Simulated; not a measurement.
## EuAsPd: which magnetic order is lowest

A self-consistent run ends on one state, which hangs on the start. Several orders of EuAsPd are therefore started and their energies compared.

Method: PBEsol with U = 7.8 eV on Eu f; plane-wave spin-polarised DFT, collinear, default PAW files, self-consistent single point.

**1. Starting point**

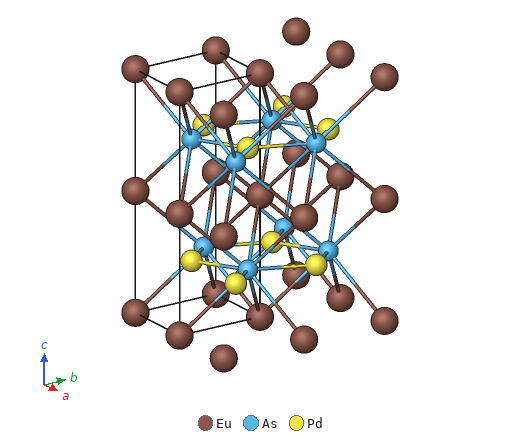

Start, viewed slightly off an axis; europium brown, arsenic blue, palladium yellow. 2×2×1 cells are drawn. Bonds to atoms that aren't drawn are left out. Some periodic images of atoms are drawn too.

**2. Start 1: ferro ++**

The first start has every moment pointing the same way.

input.yaml

```yaml
crystal:
  lattice:
    - [4.2896321478, 0.0, 0.0]
    - [-2.1448160739, 3.7149304129, 0.0]
    - [0.0, 0.0, 8.42992557]
  atoms:
    - { symbol: Eu, position: [0.0, 0.0, 0.5], spin: 7.0 }
    - { symbol: Eu, position: [0.0, 0.0, 0.0], spin: 7.0 }
    - { symbol: As, position: [0.33333333, 0.66666667, 0.25] }
    - { symbol: As, position: [0.66666667, 0.33333333, 0.75] }
    - { symbol: Pd, position: [0.33333333, 0.66666667, 0.75] }
    - { symbol: Pd, position: [0.66666667, 0.33333333, 0.25] }
magnetization:
  spin_polarized: true
kpoints:
  mp_grid: { grid: [10, 10, 6] }
hamiltonian:
  xc: pbesol
  hubbard:
    sites: [{ species: Eu, l: f, u_eff: 7.8 }]
    projectors: ortho-atomic
scf:
  occupations: { method: fermi_dirac, width: 0.1 }
  lower_state_search: "off"
checkpoint:
  write: ground.run
  compress: false
  write_wavefunctions: false
  write_every: 100000
```

Run with:

```bash
$ dft run input.yaml --threads 4 --pin off --max-ram 8192MiB --backend cpu --events-out ev --progress --plain --runs-dir out
```

Numbers of over 12 decimals in the logs are rounded to 6 here.

The program printed:

```text
Engine: dft, aarch64-unknown-linux-gnu
Pseudopotentials: kind: paw
Pseudopotential: Eu, paw, valence charge 17, recommended cutoff 420 eV (normal), Eu.paw
Pseudopotential: As, paw, valence charge 15, recommended cutoff 420 eV (normal), As.paw
Pseudopotential: Pd, paw, valence charge 18, recommended cutoff 420 eV (normal), Pd.paw
Functional definition: PBEsol
  exchange = pbesol_x
  correlation = pbesol_c
Crystal: 6 atoms, lattice volume = 134.337 Å³
Basis set: ecut = 420 eV, 2615 PW (Γ)
Bands: 69, of which v1, the nominal top of the filled ones, is band 50 counted from 1 (49 counted from 0)
Symmetry: 24 space group operations
Space group: P63/mmc (ITA 194), of the structure as read, at distance tolerance 5.1e-5 Å
Magnetic group: BNS 194.263 (UNI 1493), of the structure as read, at distance tolerance 5.1e-5 Å
k-points: 56 of 600
Non-local potential: Eu, projectors of the file, l = 0: 3, l = 1: 2, l = 2: 2, l = 3: 3
Non-local potential: As, projectors of the file, l = 0: 2, l = 1: 2, l = 2: 3, l = 3: 1
Non-local potential: Pd, projectors of the file, l = 0: 2, l = 1: 2, l = 2: 2, l = 3: 1
PAW form: soft (Blöchl's): semilocal exchange-correlation on the pseudo side does not see the compensation charge
PAW frozen core: Eu, regenerated for the run's functional, and the local potential with it (the file was generated under x = pbe(κ = 0.804, μ = 0.219515), c = pbe(β = 0.066725))
PAW frozen core: As, regenerated for the run's functional, and the local potential with it (the file was generated under x = pbe(κ = 0.804, μ = 0.219515), c = pbe(β = 0.066725))
PAW frozen core: Pd, regenerated for the run's functional, and the local potential with it (the file was generated under x = pbe(κ = 0.804, μ = 0.219515), c = pbe(β = 0.066725))
PAW one-centre angular grid: Eu, 590 points (default); XC on 64 Gauss nodes
PAW one-centre angular grid: As, 590 points (default); XC on 64 Gauss nodes
PAW one-centre angular grid: Pd, 590 points (default); XC on 64 Gauss nodes
Initial density: superposition of atomic densities (chi_scale 0.1, normalization cell)
Starting moments: Σ|m| = 14 μB on 2 of 6 sites
Initial wavefunctions: pseudopotential atomic-orbital guess
Functional: x = pbesol(κ = 0.804, μ = 0.123457), c = pbesol(β = 0.046)
SCF iter   1: F=—  HF=-40779.186786 eV  |F-HF|=—  |Δ(HF+E_count)|=         —  Δρ=2.71e-1 (↑2.71e-1 ↓2.08e-1)  dr2=8.70e1  dr2_m=5.99e1  M=15.405 μB ∫|m|=15.964 μB  β_m=1.00  ethr=3.10e-3  ⟨swp⟩=5.9  Hψ=25561  notcnv=0  defer=10
preconditioner: auto → Kerker (q_TF=auto, 2.597 Å⁻¹)  [metal: Δε(μ)=0.006 eV  Ē_g=10.957 eV  σ=0.100 eV  W_gap=0.01  n_scr=36 (ndim 8)  ℏωp=24.8 eV  f_vac=0.000  D(μ)=5.65/eV (n_scr^D=36)]
spin=Collinear: Kerker preconditioning applied to the charge; magnetization (m = ρ↑ − ρ↓) channel mixes plain (no charge-response kernel on spin).
SCF iter   2: F=—  HF=-40754.064122 eV  |F-HF|=—  |Δ(HF+E_count)|=    2.51e1  Δρ=4.94e-2 (↑4.94e-2 ↓2.61e-2)  dr2=2.79e0  dr2_m=1.32e0  M=14.288 μB ∫|m|=14.716 μB  β_m=1.00  ethr=3.10e-3  ⟨swp⟩=3.9  Hψ=19840  notcnv=0  defer=628
SCF iter   3: F=—  HF=-40763.882862 eV  |F-HF|=—  |Δ(HF+E_count)|=    9.82e0  Δρ=2.25e-2 (↑2.25e-2 ↓1.27e-2)  dr2=1.31e0  dr2_m=7.53e-2  M=14.130 μB ∫|m|=14.440 μB  β_m=1.00  ethr=2.79e-3  ⟨swp⟩=2.7  Hψ=12453  notcnv=0  defer=729
SCF iter   4: F=—  HF=-40766.797173 eV  |F-HF|=—  |Δ(HF+E_count)|=    2.91e0  Δρ=4.23e-2 (↑4.23e-2 ↓1.09e-2)  dr2=2.78e0  dr2_m=4.19e-1  M=13.546 μB ∫|m|=14.109 μB  β_m=0.30  ethr=1.31e-3  ⟨swp⟩=4.7  Hψ=18737  notcnv=0  defer=760
SCF iter   5: F=—  HF=-40770.655738 eV  |F-HF|=—  |Δ(HF+E_count)|=    3.86e0  Δρ=4.21e-3 (↑4.21e-3 ↓3.46e-3)  dr2=5.97e-2  dr2_m=8.15e-3  M=14.005 μB ∫|m|=14.328 μB  β_m=1.00  ethr=1.31e-3  ⟨swp⟩=3.4  Hψ=14446  notcnv=0  defer=726
SCF iter   6: F=—  HF=-40772.060201 eV  |F-HF|=—  |Δ(HF+E_count)|=    1.40e0  Δρ=2.43e-3 (↑2.43e-3 ↓2.36e-3)  dr2=4.39e-2  dr2_m=3.96e-4  M=14.021 μB ∫|m|=14.316 μB  β_m=1.00  ethr=5.97e-5  ⟨swp⟩=2.3  Hψ=15412  notcnv=0  defer=730
SCF iter   7: F=—  HF=-40772.830577 eV  |F-HF|=—  |Δ(HF+E_count)|=   7.70e-1  Δρ=1.51e-3 (↑1.51e-3 ↓1.45e-3)  dr2=1.30e-2  dr2_m=1.94e-4  M=14.003 μB ∫|m|=14.301 μB  β_m=0.30  ethr=4.39e-5  ⟨swp⟩=2.5  Hψ=13716  notcnv=0  defer=730
Mixer restart at iter 7: flushing history
spin-set hold released at iteration 7 (site moments contracting): the magnetisation degrees of freedom join the quasi-Newton model from the next iteration; the mixer history was flushed
SCF iter   8: F=—  HF=-40773.109058 eV  |F-HF|=—  |Δ(HF+E_count)|=   2.78e-1  Δρ=1.33e-3 (↑1.03e-3 ↓1.33e-3)  dr2=2.76e-3  dr2_m=1.27e-3  M=13.990 μB ∫|m|=14.294 μB  β_m=0.59  ethr=1.30e-5  ⟨swp⟩=2.2  Hψ=13035  notcnv=0  defer=730
SCF iter   9: F=—  HF=-40773.381717 eV  |F-HF|=—  |Δ(HF+E_count)|=   2.73e-1  Δρ=8.96e-4 (↑6.05e-4 ↓8.96e-4)  dr2=2.71e-3  dr2_m=1.89e-4  M=13.990 μB ∫|m|=14.291 μB  β_m=0.55  ethr=2.76e-6  ⟨swp⟩=3.0  Hψ=14498  notcnv=0  defer=730
SCF iter  10: F=—  HF=-40773.383385 eV  |F-HF|=—  |Δ(HF+E_count)|=   1.67e-3  Δρ=6.76e-4 (↑6.76e-4 ↓4.55e-4)  dr2=2.15e-4  dr2_m=3.68e-4  M=13.981 μB ∫|m|=14.288 μB  β_m=0.78  ethr=2.71e-6  ⟨swp⟩=2.3  Hψ=11950  notcnv=0  defer=730
SCF iter  11: F=—  HF=-40773.383520 eV  |F-HF|=—  |Δ(HF+E_count)|=   1.35e-4  Δρ=1.06e-4 (↑9.66e-5 ↓1.06e-4)  dr2=5.77e-5  dr2_m=6.02e-6  M=13.981 μB ∫|m|=14.289 μB  β_m=0.89  ethr=2.15e-7  ⟨swp⟩=2.1  Hψ=10218  notcnv=0  defer=729
SCF iter  12: F=—  HF=-40773.383518 eV  |F-HF|=—  |Δ(HF+E_count)|=   1.88e-6  Δρ=5.43e-5 (↑5.43e-5 ↓4.88e-5)  dr2=1.84e-5  dr2_m=8.27e-8  M=13.981 μB ∫|m|=14.289 μB  β_m=0.82  ethr=5.77e-8  ⟨swp⟩=2.1  Hψ=12381  notcnv=0  defer=729
SCF iter  13: F=—  HF=-40773.383515 eV  |F-HF|=—  |Δ(HF+E_count)|=   3.14e-6  Δρ=2.85e-5 (↑2.85e-5 ↓2.62e-5)  dr2=6.41e-6  dr2_m=1.77e-7  M=13.981 μB ∫|m|=14.289 μB  β_m=0.91  ethr=1.84e-8  ⟨swp⟩=2.0  Hψ=11904  notcnv=0  defer=729
SCF iter  14: F=—  HF=-40773.383515 eV  |F-HF|=—  |Δ(HF+E_count)|=   8.08e-7  Δρ=9.10e-6 (↑7.97e-6 ↓9.10e-6)  dr2=8.82e-7  dr2_m=9.27e-9  M=13.981 μB ∫|m|=14.289 μB  β_m=0.71  ethr=6.41e-9  ⟨swp⟩=2.2  Hψ=10191  notcnv=0  defer=729
SCF iter  15: F=-40773.383514 eV  HF=-40773.383514 eV  |F-HF|=5.29e-8  |Δ(HF+E_count)|=   3.25e-7  Δρ=2.63e-6 (↑2.49e-6 ↓2.63e-6)  dr2=9.97e-8  dr2_m=2.59e-10  M=13.981 μB ∫|m|=14.289 μB  ethr=1.00e-10  ⟨swp⟩=12.5  Hψ=38820  notcnv=0
SCF 1 converged in 15 iterations: F = -40773.383514 eV  dr2 = 9.97e-8
  greatest PAW one-centre occupation: 1.000 electrons in one spin orbital (limit 2), on the Eu atom at site 0 (counted from 0), in its partial waves of l = 0
SCF converged after 15 iterations
Magnetization: 13.9806 μB (56.9903 up, 43.0097 down)
Absolute magnetization: 14.2861 μB (∫|ρ↑−ρ↓|, with the PAW one-centre terms)
Spin contamination: 0.2428 ħ² per cell (⟨S²⟩ above its minimum at these occupations)
Per-site moments (μB) at R_I (Å): [(6.919630, 1.341426), (6.919630, 1.341426), (-0.034492, 1.021606), (-0.034492, 1.021606), (-0.030536, 1.021606), (-0.030536, 1.021606)]
Free energy (F): -40773.383514 eV
Harris-Foulkes:  -40773.383514 eV  (|F-HF|=5.29e-8)
Internal energy: -40773.236810 eV  (E = F + TS)
E sigma→0 (E₀):  -40773.310162 eV
Entropy (-TS):   -0.146704 eV (-24.451 meV/atom)
Fermi energy:    12.905265 eV
--- Per-component energies (eV) ---
  E_band       = -850.719025
  E_kinetic    = 1940.125117
  E_local      = -11708.564950  (includes V_loc(G=0)·N_el)
  E_nonlocal   = 71.929315
  E_hartree    = 5273.841073
  E_xc         = -844.544391
  E_vxc        = -985.751715  (∫ρ·V_xc dr)
  E_hubbard    = 0.444904  (on-site DFT+U / exact-exchange correction)
  E_vhub       = -53.405805  (the Hubbard potential's part of the band-sum identity)
  E_paw        = -23542.671276  (= ΣΔE_a)
  E_vpaw       = -662.721192  (= ΣTr[D̂ρ^β])
  E_aug_tail   = 0.000421  (compensation charges beyond the density's cutoff)
  E_ewald      = -11967.508590
  E_core_change = 3.711568  (= ΣΔE_core)
  E_smearing   = -0.146704  (= −TS)
  E_closure    = -0.000000  (closes the sum)
  Σ components = -40773.383514   (vs F -40773.383514, Δ=0.00e0)
Occupation matrices written to <dir>
```

It took 30 s on 4 threads of Arm Neoverse V1, shared host; peak memory 1.2 GiB.

Reading the cycles: dr2 is the Hartree energy of the density residual (eV), the measure of convergence; HF is the Harris–Foulkes estimate of the energy, which meets the free energy F at convergence.

Site moment by atom:

| atom | site moment (μB) |
| --- | --- |
| Eu1 | 6.92 |
| Eu2 | 6.92 |
| As3 | -0.03 |
| As4 | -0.03 |
| Pd5 | -0.03 |
| Pd6 | -0.03 |

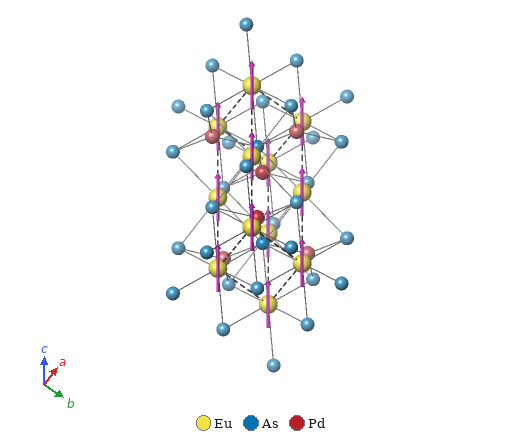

Site moment as arrows, the longest 6.92 μB. Up and down stand for the sign. Arrows give size and sign along the axis of quantisation, drawn up and down the page. Some periodic images of atoms are drawn too.

The run ends ferromagnetic, with moments up to 6.92 μB.

**3. Order 2, typed as antiferro +−**

Now an order with opposed moments, at the same cutoff and smearing.

Edit input.yaml of step 2 so:

```diff
@@ -7,3 +7,3 @@
     - { symbol: Eu, position: [0.0, 0.0, 0.5], spin: 7.0 }
-    - { symbol: Eu, position: [0.0, 0.0, 0.0], spin: 7.0 }
+    - { symbol: Eu, position: [0.0, 0.0, 0.0], spin: -7.0 }
     - { symbol: As, position: [0.33333333, 0.66666667, 0.25] }
```

The program printed:

```text
[...]
Crystal: 6 atoms, lattice volume = 134.337 Å³
Basis set: ecut = 420 eV, 2615 PW (Γ)
Bands: 69, of which v1, the nominal top of the filled ones, is band 50 counted from 1 (49 counted from 0)
Symmetry: 12 space group operations
[...]
k-points: 72 of 600
[...]
Starting moments: Σ|m| = 14 μB on 2 of 6 sites
Starting magnetic order: altermagnet, g-wave, bulk spin-momentum locking; spin-degenerate planes through Γ normal to [0 0 1], [1 -1 0], [1 2 0], [2 1 0] of the run's lattice
[...]
SCF iter   1: F=—  HF=-40779.103520 eV  |F-HF|=—  |Δ(HF+E_count)|=         —  Δρ=2.41e-1 (↑2.41e-1 ↓2.41e-1)  dr2=8.55e1  dr2_m=5.99e1  M=0.000 μB ∫|m|=15.480 μB  β_m=1.00  ethr=3.10e-3  ⟨swp⟩=5.2  Hψ=32549  notcnv=0  defer=306
[...]
SCF iter  15: F=-40773.390160 eV  HF=-40773.390160 eV  |F-HF|=4.30e-8  |Δ(HF+E_count)|=   2.57e-7  Δρ=2.50e-6 (↑2.50e-6 ↓2.46e-6)  dr2=8.22e-8  dr2_m=6.40e-10  M=-0.000 μB ∫|m|=14.305 μB  ethr=1.00e-10  ⟨swp⟩=14.0  Hψ=56368  notcnv=0
SCF 1 converged in 15 iterations: F = -40773.390160 eV  dr2 = 8.22e-8
[...]
SCF converged after 15 iterations
Magnetization: -0.0000 μB (50.0000 up, 50.0000 down)
Absolute magnetization: 14.3086 μB (∫|ρ↑−ρ↓|, with the PAW one-centre terms)
[...]
Per-site moments (μB) at R_I (Å): [(6.930324, 1.341426), (-6.930324, 1.341426), (-5.838907126686473e-8, 1.021606), (-5.8389070899937973e-8, 1.021606), (-6.19530918451975e-8, 1.021606), (-6.195309178553798e-8, 1.021606)]
Free energy (F): -40773.390160 eV
[...]
Internal energy: -40773.244172 eV  (E = F + TS)
E sigma→0 (E₀):  -40773.317166 eV
Entropy (-TS):   -0.145988 eV (-24.331 meV/atom)
Fermi energy:    12.907552 eV
[...]
Occupation matrices written to <dir>
```

The job ended after 41 s (4 threads; peak memory 1.4 GiB).

Site moment by atom:

| atom | site moment (μB) |
| --- | --- |
| Eu1 | 6.93 |
| Eu2 | -6.93 |
| As3 | 0.00 |
| As4 | 0.00 |
| Pd5 | 0.00 |
| Pd6 | 0.00 |

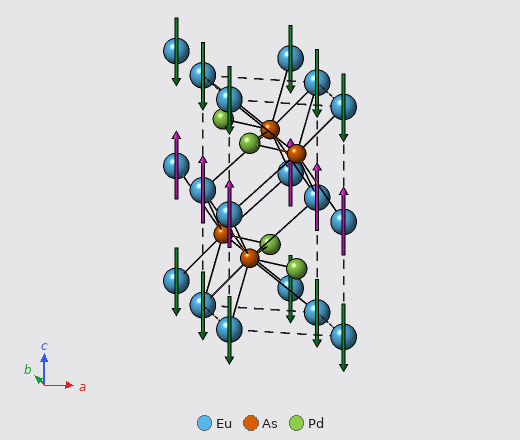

Site moment as arrows, the longest 6.93 μB. Up and down stand for the sign. Arrows give size and sign along the axis of quantisation, drawn up and down the page. The two directions have two colours. Bonds to atoms that aren't drawn are left out. 1×2×1 cells are drawn. Some periodic images of atoms are drawn too.

The run ends antiferromagnetic, with moments up to 6.93 μB, 1.11 meV an atom below the first run in free energy.

**4. Start 3: antiferro q=(0,1/2,0) +−+−**

Wavevectors q are in fractions of the reciprocal vectors of the first cell as typed.

The cell is doubled to 12 atoms to hold this order.

input.yaml, the sections that differ from step 3:

```yaml
crystal:
  lattice:
    - [4.2896321478, 0.0, 0.0]
    - [-4.2896321478, 7.4298608258, 0.0]
    - [0.0, 0.0, 8.42992557]
  atoms:
    - { symbol: Eu, position: [0.0, 0.0, 0.5], spin: 7.0 }
    - { symbol: Eu, position: [0.0, 0.5, 0.5], spin: -7.0 }
    - { symbol: Eu, position: [0.0, 0.0, 0.0], spin: 7.0 }
    - { symbol: Eu, position: [0.0, 0.5, 0.0], spin: -7.0 }
    - { symbol: As, position: [0.33333333, 0.333333335, 0.25] }
    - { symbol: As, position: [0.33333333, 0.833333335, 0.25] }
    - { symbol: As, position: [0.66666667, 0.166666665, 0.75] }
    - { symbol: As, position: [0.66666667, 0.666666665, 0.75] }
    - { symbol: Pd, position: [0.33333333, 0.333333335, 0.75] }
    - { symbol: Pd, position: [0.33333333, 0.833333335, 0.75] }
    - { symbol: Pd, position: [0.66666667, 0.166666665, 0.25] }
    - { symbol: Pd, position: [0.66666667, 0.666666665, 0.25] }
kpoints:
  mp_grid: { grid: [10, 5, 6] }
# magnetization, hamiltonian, scf, checkpoint: as in step 3
```

The program printed:

```text
[...]
Crystal: 12 atoms, lattice volume = 268.673 Å³
Basis set: ecut = 420 eV, 5255 PW (Γ)
Bands: 137, of which v1, the nominal top of the filled ones, is band 100 counted from 1 (99 counted from 0)
Symmetry: 8 space group operations
[...]
k-points: 72 of 300
[...]
Starting moments: Σ|m| = 28 μB on 4 of 12 sites
[...]
Free energy (F): -81546.778095 eV
[...]
Internal energy: -81546.487787 eV  (E = F + TS)
E sigma→0 (E₀):  -81546.632941 eV
Entropy (-TS):   -0.290308 eV (-24.192 meV/atom)
Fermi energy:    12.907679 eV
[...]
Occupation matrices written to <dir>
[key lines of the parts left out:]
SCF converged after 16 iterations
Magnetization: 0.0000 μB (100.0000 up, 100.0000 down)
```

Run time: 77 s. Hardware: 4 threads; peak memory 4 GiB; 5.1 min of CPU time.

(Continued in part 2 of 2.)

[Logs and program files are shortened in this print: banners, set-up blocks, solver, clock and traceback lines can be left out without a mark of their own.]

[Logs are printed without paths, hosts, clocks, repeated set-up lines and the standing remarks that a program may print on its own settings, such as how far it seeks lower states.]

[Hosts, paths, dates, database ids (printed as entryN), source tags and the programs' standing remarks are cut or masked in the printed files.]

[Where a cell is said to come from a database of computed structures, the database is the Materials Project.]
